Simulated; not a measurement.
# AgI (F-43m) at temperature and pressure, part 2 of 3

Wanted: expansion, heat capacity and stiffness of AgI along isobars.

DFT RPBE, scalar-relativistic, plane waves, PAW.

So far. Step 2 (A first coarse run): The start is under 4.1 GPa at this level and looks like an insulator or semiconductor on this mesh. Step 5 (Relaxing to small residual forces and stress): The residual pressure is 0.0090 GPa, small enough for phonons.

The database entry behind the starting cell differs from later determinations by our own check (about 0.3 % short), so it need not match the best structure at ambient conditions.

### Step 6. A faulty attempt

This input was changed on purpose, to see how the program answers.

Input file input.yaml:

```yaml
crystal:
  lattice:
    - [0.0, 3.3956181056, 3.3956181056]
    - [3.3956181056, 0.0, 3.3956181056]
    - [3.3956181056, 3.3956181056, 0.0]
  atoms:
    - { symbol: Ag, position: [0.0, 0.0, 0.0] }
    - { symbol: I, position: [0.25, 0.25, 0.25] }
kpoints:
  mp_grid: { grid: [8, 8, 8] }
hamiltonian:
  xc: rpbe
scf:
  occupations: { method: fixed }
  lower_state_search: "off"
  max_iter: 50
output:
  eigenvalues: true
phonons:
  supercell: [2, 2, 2]
  qmesh: [4, 4, 4]
  thermal_expansion: {}
```

Launch:

```console
$ dft run input.yaml --threads 8 --pin off --max-ram 16384MiB --backend cpu --events-out ev --progress --plain --runs-dir out
```

Numbers of over 12 decimals in the logs are rounded to 6 here.

Output:

```text
Error: invalid value for `phonons.qmesh`: set beside supercell — each asks for the run's force constants: supercell solves them in one diagonal repeat, and qmesh at the wavevectors of a mesh, each in its own smallest supercell; remove one of the two (the mesh that the density of states and the thermodynamic sums are integrated on is interpolated_qmesh)
```

The job ended after 0.02 s (8 threads of Arm Neoverse V2, shared host; peak memory 0.031 GiB).

The program refused the input before any cycle.

The program's message: “Error: invalid value for `phonons.qmesh`: set beside supercell — each asks for the run's force constants: supercell solves them in one diagonal repeat, and qmesh at the wavevectors of a mesh, each in …”

The fault put into the input: a supercell and a q mesh together.

### Step 7. Relaxation under pressure

The study at pressure needs a start near its own equilibrium, so the cell is first relaxed to that pressure.

input.yaml, the sections that differ from step 6:

```yaml
scf:
  occupations: { method: fixed }
  lower_state_search: "off"
output:
  forces: true
  stress: true
  eigenvalues: true
  write_density: true
  write_potential: true
  elf: true
  volumetric_format: npy
relax:
  adjacent_minimum: "off"
  f_tol: 0.001
  max_steps: 60
  cell: { stress_tol: 0.05, p_target: 5.0 }
# crystal, kpoints, hamiltonian: as in step 6
# phonons: removed
```

Output:

```text
[...]
Crystal: 2 atoms, lattice volume = 78.304 Å³
Basis set: ecut = 420 eV, 1471 PW (Γ), exchange–correlation on 72×72×72 points (8 copies of the dense FFT grid, shifted against one another)
Bands: 22, of which v1, the nominal top of the filled ones, is band 18 counted from 1 (17 counted from 0)
Symmetry: 24 space group operations
[...]
k-points: 29 of 512 (time reversal used)
[...]
SCF iter   1: F=—  HF=-15121.259754 eV  |F-HF|=—  |Δ(HF+E_count)|=         —  Δρ=2.48e-3  dr2=5.51e-3  ethr=1.77e-3  ⟨swp⟩=5.2  Hψ=2529  notcnv=0  defer=53
[...]
SCF iter   6: F=-15121.259125 eV  HF=-15121.259125 eV  |F-HF|=1.81e-8  |Δ(HF+E_count)|=   4.85e-7  Δρ=3.87e-6  dr2=7.52e-9  ethr=2.78e-10  ⟨swp⟩=13.5  Hψ=5084  notcnv=0
SCF 1 converged in 6 iterations: F = -15121.259125 eV  dr2 = 7.52e-9
[...]
relax step   1: F+E_penalty+E_count = -15121.25912521 eV  Δ(F+E_penalty+E_count) = +0.000e0 eV  max|allowed force component| = 4.626e-17 eV/Å  Δτ_max = 0.0000 Å  P = +0.009 GPa  Ω = 78.304 Å³  (6 SCF iters, dr2 threshold 1.00e-7 eV, accepted)
Crystal: 2 atoms, lattice volume = 67.402 Å³
Basis set: ecut = 420 eV, 1363 PW (Γ), exchange–correlation on 72×72×72 points (8 copies of the dense FFT grid, shifted against one another)
[...]
SCF iter   6: F=-15121.134282 eV  HF=-15121.134282 eV  |F-HF|=2.63e-7  |Δ(HF+E_count)|=   7.22e-6  Δρ=1.00e-5  dr2=5.70e-8  ethr=5.56e-10  ⟨swp⟩=12.3  Hψ=5434  notcnv=0
SCF 2 converged in 6 iterations: F = -15121.134282 eV  dr2 = 5.70e-8
relax step   2: F+E_penalty+E_count = -15121.13428245 eV  Δ(F+E_penalty+E_count) = +1.248e-1 eV  max|allowed force component| = 3.585e-17 eV/Å  Δτ_max = 0.0000 Å  P = +4.366 GPa  Ω = 67.402 Å³  energy of the carried Pulay correction = +2.046e-3 eV  (6 SCF iters, dr2 threshold 2.00e-7 eV, accepted)
Crystal: 2 atoms, lattice volume = 66.065 Å³
Basis set: ecut = 420 eV, 1243 PW (Γ), exchange–correlation on 72×72×72 points (8 copies of the dense FFT grid, shifted against one another)
[...]
SCF iter   5: F=-15121.094623 eV  HF=-15121.094623 eV  |F-HF|=9.57e-8  |Δ(HF+E_count)|=   3.77e-7  Δρ=8.81e-6  dr2=4.30e-8  ethr=5.56e-10  ⟨swp⟩=10.9  Hψ=5294  notcnv=0
SCF 3 converged in 5 iterations: F = -15121.094623 eV  dr2 = 4.30e-8
relax step   3: F+E_penalty+E_count = -15121.09462323 eV  Δ(F+E_penalty+E_count) = +3.966e-2 eV  max|allowed force component| = 1.735e-17 eV/Å  Δτ_max = 0.0000 Å  P = +5.225 GPa  Ω = 66.065 Å³  energy of the carried Pulay correction = +2.325e-3 eV  (5 SCF iters, dr2 threshold 2.00e-7 eV, accepted)
[...]
relax step   4: F+E_penalty+E_count = -15121.10555306 eV  Δ(F+E_penalty+E_count) = -1.093e-2 eV  max|allowed force component| = 2.472e-17 eV/Å  Δτ_max = 0.0000 Å  P = +4.994 GPa  Ω = 66.410 Å³  energy of the carried Pulay correction = +2.252e-3 eV  (4 SCF iters, dr2 threshold 1.27e-7 eV, accepted)
Basis set: ecut = 420 eV, 1291 PW (Γ), exchange–correlation on 64×64×64 points (8 copies of the dense FFT grid, shifted against one another)
[...]
SCF iter   7: F=-15121.103150 eV  HF=-15121.103150 eV  |F-HF|=3.64e-12  |Δ(HF+E_count)|=  6.91e-11  Δρ=3.45e-8  dr2=5.00e-13  ethr=1.00e-12  ⟨swp⟩=10.2  Hψ=3761  notcnv=0
SCF 5 converged in 7 iterations: F = -15121.103150 eV  dr2 = 5.00e-13
relax step   5: F+E_penalty+E_count = -15121.10314992 eV  Δ(F+E_penalty+E_count) = +2.403e-3 eV  max|allowed force component| = 2.111e-17 eV/Å  Δτ_max = 0.0000 Å  P = +4.989 GPa  Ω = 66.410 Å³  stress off target by 1.09e-2 GPa  SCF on the basis re-selected at this cell (its energy is not comparable with the rows above)  (7 SCF iters)
basis re-selected at this cell: Δ(F+E_penalty+E_count) = +2.403e-3 eV, ΔP = -0.005 GPa vs the last step (what re-selecting the basis moved, of the pressure what is left beyond the Pulay correction that the steps carried, after the strain that the cell walked since its last selection, with what the two solves' SCF thresholds leave and, on support functions, any second-order correction that the steps lacked; it is no measure of the basis error at this ecutwfc). The dense FFT grid was sized anew with the basis: this SCF ran on 32×32×32 points, the steps before it on 36×36×36, so part of this shift can come from that change (see relax.cell in the input reference). [rest of the remark cut]
SCF converged after 7 iterations
Free energy (F): -15121.103150 eV
[...]
Internal energy: -15121.103150 eV  (E = F + TS)
E sigma→0 (E₀):  -15121.103150 eV
Fermi energy:    7.393399 eV
[...]
--- Stress (GPa, compression-positive) ---
        4.989120      -0.000000      -0.000000
       -0.000000       4.989120       0.000000
       -0.000000      -0.000000       4.989120
  P = ⅓ Tr σ = 4.9891 GPa (49.891 kbar)
--- Band table (eV; the first three rows and the last of 29) ---
  k-point 0: bands = [... 14 lower, 4.2049, 7.3934, 7.3934, 7.3934, 8.9279, 13.1856, 13.1856, 13.1856]
  k-point 1: bands = [... 14 lower, 4.2011, 6.7043, 7.2772, 7.2772, 9.5310, 13.0123, 13.3646, 13.3646]
  k-point 2: bands = [... 14 lower, 4.2019, 5.6409, 7.0076, 7.0076, 10.1551, 13.2719, 13.6599, 13.6599]
  k-point 28: bands = [... 14 lower, 4.4423, 4.5485, 5.1560, 5.6962, 12.2861, 12.7608, 13.9328, 14.6370]
--- Relaxed structure (4 steps of the walk, 4 accepted, 1 SCFs on fresh bases) ---
[...]
cell:  # Å, volume = 66.4100 Å³
    - [0, 3.214163, 3.214163]
    - [3.214163, 0, 3.214163]
    - [3.214163, 3.214163, 0]
  atoms:
    - { symbol: Ag, position: [0, 0, 0] }
    - { symbol: I, position: [0.25, 0.25, 0.25] }
```

Run time: 4.5 s. Hardware: 8 threads; peak memory 0.49 GiB; 31 s of CPU time.

Step by step:

| step | energy less that of the first step (eV) | largest force component (eV/Å) | pressure (GPa) | volume (Å³) |
| --- | --- | --- | --- | --- |
| 1 | 0.0000 | 0.0000 | 0.01 | 78.30 |
| 2 | 0.1248 | 0.0000 | 4.37 | 67.40 |
| 3 | 0.1645 | 0.0000 | 5.23 | 66.06 |
| 4 | 0.1536 | 0.0000 | 4.99 | 66.41 |
| 5* | 0.1560 | 0.0000 | 4.99 | 66.41 |

Relaxation steps marked * repeat the geometry before them on a plane-wave basis chosen anew for their cell, so energy and pressure can jump there.

The run keeps the 24 symmetry operations that it works with, so distortions that break them were not tested.

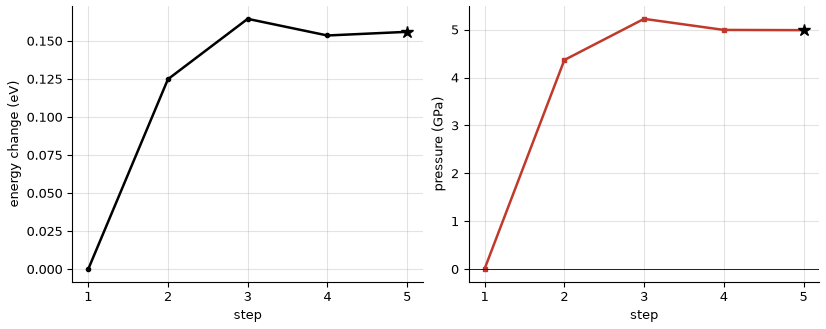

Energy and pressure along the relaxation. Stars mark steps on a basis chosen anew.

| conventional cell, symmetrised | before | after | change |
| --- | --- | --- | --- |
| a (Å) | 6.791 | 6.428 | -5.3 % |
| b (Å) | 6.791 | 6.428 | -5.3 % |
| c (Å) | 6.791 | 6.428 | -5.3 % |
| volume (Å³/atom) | 39.15 | 33.21 | -15.2 % |

Final coordinates:

```xyz
2
Lattice="0.0000 3.2142 3.2142 3.2142 0.0000 3.2142 3.2142 3.2142 0.0000" Properties=species:S:1:pos:R:3 pbc="T T T"
Ag    0.0000    0.0000    0.0000
I     1.6071    1.6071    1.6071
```

This step gave:

| Item | Value |
| --- | --- |
| pressure | 4.989 GPa |
| gap on the k-mesh | 1.534 eV |
| volume per atom | 33.21 Å³/atom |

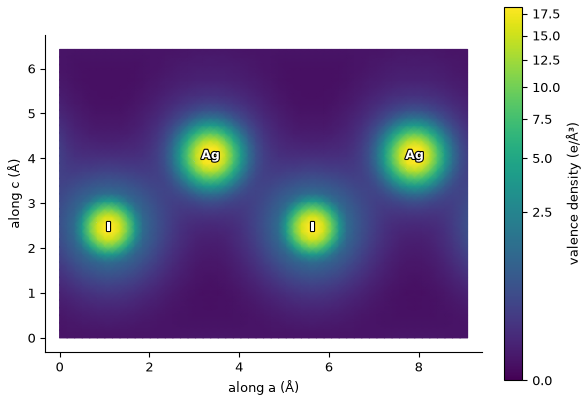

Valence density in the ac plane of a cell with a along [110], b along [-110] and c along [001] of the cube at fractional y = 0.000, with atoms of Ag and I within 0.2 Å of it. It is the smooth field of the valence electrons, not physical close to the nuclei. The map starts off the cell's origin, so that atoms lie inside it. The colour scale is stretched toward low values.

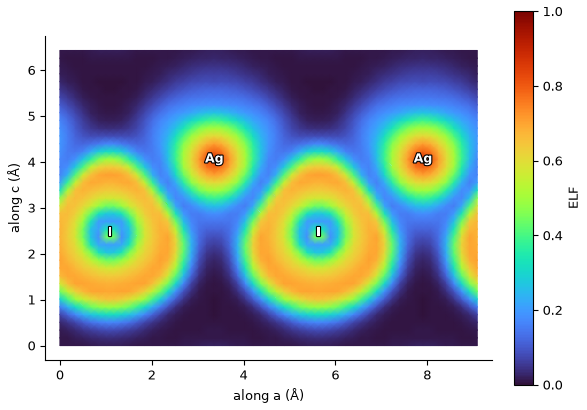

ELF in the ac plane of a cell with a along [110], b along [-110] and c along [001] of the cube at fractional y = 0.000, with atoms of Ag and I within 0.2 Å of it. It is the smooth field of the valence electrons, not physical close to the nuclei. The map starts off the cell's origin, so that atoms lie inside it.

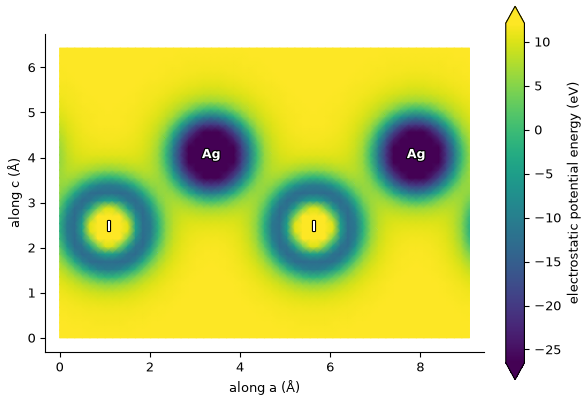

Electrostatic potential energy in the ac plane of a cell with a along [110], b along [-110] and c along [001] of the cube at fractional y = 0.000, with atoms of Ag and I within 0.2 Å of it. With pseudopotentials it is smooth inside the atoms' cores, unlike the true potential. The map starts off the cell's origin, so that atoms lie inside it.

The cell shrank by 15.2 % in volume.

### Step 8. The quasi-harmonic study

Thermal expansion follows from how the free energy of the vibrations (and of the electrons in a metal) changes with strain, so the program makes strained cells, their phonons and a fit in one run.

input.yaml, the sections that differ from step 7:

```yaml
crystal:
  lattice:
    - [0.0, 3.2141627113, 3.2141627113]
    - [3.2141627113, 0.0, 3.2141627113]
    - [3.2141627113, 3.2141627113, 0.0]
  atoms:
    - { symbol: Ag, position: [0.0, 0.0, 0.0] }
    - { symbol: I, position: [0.25, 0.25, 0.25] }
output:
  eigenvalues: true
phonons:
  method: dfpt
  qmesh: [4, 4, 4]
  temperatures: { t_max: 500.0, t_step: 25 }
  thermal_expansion: { pressure: 5.0 }
# kpoints, hamiltonian, scf: as in step 7
# relax: removed
```

Output:

```text
Warning: phonons: the dynamical matrix that this run interpolates holds no multipole term above the dipole-dipole one, and a site of this crystal is no centre of inversion, so its interpolated transverse optical and acoustic branches and sound speeds can stay off near Gamma, and the density of states and the thermodynamics with them. What a run solves at a wave vector of phonons.qpoints, Gamma apart, where the deck admits one, is free of this, and under fd what a larger phonons.supercell samples
The last accepted step is kept in <dir> (removed where the run ends without a failure and the disk answers)
Engine: dft, aarch64-unknown-linux-gnu
Pseudopotentials: kind: paw
Pseudopotential: Ag, paw, valence charge 19, recommended cutoff 420 eV (normal), Ag.paw
Pseudopotential: I, paw, valence charge 17, recommended cutoff 420 eV (normal), I.paw
Functional definition: RPBE
  parameter kappa = 0.804
  parameter beta = 0.066725
  exchange = rpbe_x(kappa = kappa, mu = beta*pi^2/3)
  correlation = pbe_c(beta = beta)
Crystal: 2 atoms, lattice volume = 66.410 Å³
Basis set: ecut = 487.2 eV, 1639 PW (Γ), exchange–correlation on 72×72×72 points (8 copies of the dense FFT grid, shifted against one another)
Bands: 22, of which v1, the nominal top of the filled ones, is band 18 counted from 1 (17 counted from 0)
Symmetry: 24 space group operations
Space group: F-43m (ITA 216), of the structure as read, at distance tolerance 4.0e-5 Å
k-points: 29 of 512 (time reversal used)
Non-local potential: Ag, projectors of the file, l = 0: 3, l = 1: 2, l = 2: 2, l = 3: 1
Non-local potential: I, projectors of the file, l = 0: 2, l = 1: 2, l = 2: 2, l = 3: 2
PAW form: soft (Blöchl's): semilocal exchange-correlation on the pseudo side does not see the compensation charge
PAW frozen core: Ag, regenerated for the run's functional, and the local potential with it (the file was generated under x = pbe(κ = 0.804, μ = 0.219515), c = pbe(β = 0.066725))
PAW frozen core: I, regenerated for the run's functional, and the local potential with it (the file was generated under x = pbe(κ = 0.804, μ = 0.219515), c = pbe(β = 0.066725))
PAW one-centre angular grid: Ag, 590 points (default); XC on 64 Gauss nodes
PAW one-centre angular grid: I, 590 points (default); XC on 64 Gauss nodes
Initial density: superposition of atomic densities (neutral atoms: chi_scale 0, normalization atom), corrected by the library's trained network
Initial wavefunctions: pseudopotential atomic-orbital guess
Functional: x = rpbe, c = pbe(β = 0.066725)
SCF iter   1: F=—  HF=-15121.107142 eV  |F-HF|=—  |Δ(HF+E_count)|=         —  Δρ=3.12e-3  dr2=6.97e-3  ethr=1.77e-3  ⟨swp⟩=5.2  Hψ=2594  notcnv=0  defer=54
[...]
relax step   1: F+E_penalty+E_count = -15121.10608000 eV  Δ(F+E_penalty+E_count) = +0.000e0 eV  max|allowed force component| = 4.279e-17 eV/Å  Δτ_max = 0.0000 Å  (9 SCF iters, accepted)
SCF converged after 9 iterations
Free energy (F): -15121.106080 eV
Harris-Foulkes:  -15121.106080 eV  (|F-HF|=3.64e-12)
Internal energy: -15121.106080 eV  (E = F + TS)
E sigma→0 (E₀):  -15121.106080 eV
Fermi energy:    7.393006 eV
--- Per-component energies (eV) ---
  E_band       = -762.567420
  E_kinetic    = 718.033332
  E_local      = -5443.586829  (includes V_loc(G=0)·N_el)
  E_nonlocal   = -9.973013
  E_hartree    = 2583.352422
  E_xc         = -312.712930
  E_vxc        = -362.283616  (∫ρ·V_xc dr)
  E_paw        = -8737.997456  (= ΣΔE_a)
  E_vpaw       = -831.462258  (= ΣTr[D̂ρ^β])
  E_aug_tail   = 0.000061  (compensation charges beyond the density's cutoff)
  E_ewald      = -3918.049778
  E_core_change = -0.171889  (= ΣΔE_core)
  E_smearing   = -0.000000  (= −TS)
  E_closure    = -0.000000  (closes the sum)
  Σ components = -15121.106080   (vs F -15121.106080, Δ=0.00e0)
--- Forces (eV/Å), atoms counted from 1 ---
  atom   1  Ag     0.00000000     0.00000000    -0.00000000
  atom   2  I     -0.00000000     0.00000000     0.00000000
  max |Σ_I F_I| component: 8.10e-18 eV/Å
--- Stress (GPa, compression-positive) ---
        4.985482       0.000000      -0.000000
       -0.000000       4.985482       0.000000
        0.000000       0.000000       4.985482
  P = ⅓ Tr σ = 4.9855 GPa (49.855 kbar)
--- Band table (eV; the first three rows and the last of 29) ---
  k-point 0: bands = [... 14 lower, 4.2044, 7.3930, 7.3930, 7.3930, 8.9277, 13.1854, 13.1854, 13.1854]
  k-point 1: bands = [... 14 lower, 4.2006, 6.7039, 7.2769, 7.2769, 9.5309, 13.0120, 13.3643, 13.3643]
  k-point 2: bands = [... 14 lower, 4.2015, 5.6405, 7.0072, 7.0072, 10.1550, 13.2716, 13.6596, 13.6596]
  k-point 28: bands = [... 14 lower, 4.4418, 4.5481, 5.1557, 5.6958, 12.2860, 12.7605, 13.9325, 14.6364]
── thermal expansion: 3 new cells, 3 in all ──
thermal expansion: relaxation of cell 2
thermal expansion: relaxation of cell 3
── thermal expansion: 2 new cells, 5 in all ──
thermal expansion: relaxation of cell 4
thermal expansion: phonons of cell 4
WARN: thermal expansion: vibrations_at_or_below_zero in the phonons of 1 cell: 4
this run last wrote the structure of step 1 to <dir>
--- Relaxed structure (1 steps of the walk, 1 accepted, 0 SCFs on fresh bases) ---
  F+E_penalty+E_count = -15121.10608000 eV   max|allowed force component| = 4.279e-17 eV/Å
  atoms:
    - { symbol: Ag, position: [0.0, 0.0, 0.0] }
    - { symbol: I, position: [0.25, 0.25, 0.25] }
--- Thermal expansion: 5 cells in 2 rounds, 5 GPa ---
  no lower state was looked for at cell 4: scf.lower_state_search: off
  not told: vibrations stand at or below zero in cell 4 (0.594 modes a cell, the lowest at -14.3 cm⁻¹): the crystal is at no minimum there, or its k-points are too few: type the crystal that it becomes, another pressure, or a denser kpoints.mp_grid, in a new run
  vibrations_at_or_below_zero in the phonons of 1 cell: 4
Error: vibrations stand at or below zero in cell 4 (0.594 modes a cell, the lowest at -14.3 cm⁻¹): the crystal is at no minimum there, or its k-points are too few: type the crystal that it becomes, another pressure, or a denser kpoints.mp_grid, in a new run
```

It took 3.8 min on 8 threads; peak memory 2.2 GiB.

The run ended with an error.

The program's message: “vibrations stand at or below zero in cell 4 (0.594 modes a cell, the lowest at -14.3 cm⁻¹): the crystal is at no minimum there, or its k-points are too few: type the crystal that it becomes, another p …”

[end of part 2 of 3]

[Logs are printed without paths, hosts, clocks, repeated set-up lines and the standing remarks that a program may print on its own settings, such as how far it seeks lower states.]

[Hosts, paths, dates, database ids (printed as entryN), source tags and the programs' standing remarks are cut or masked in the printed files.]

[A step with changed settings may run another functional than the one named; its input shows which.]
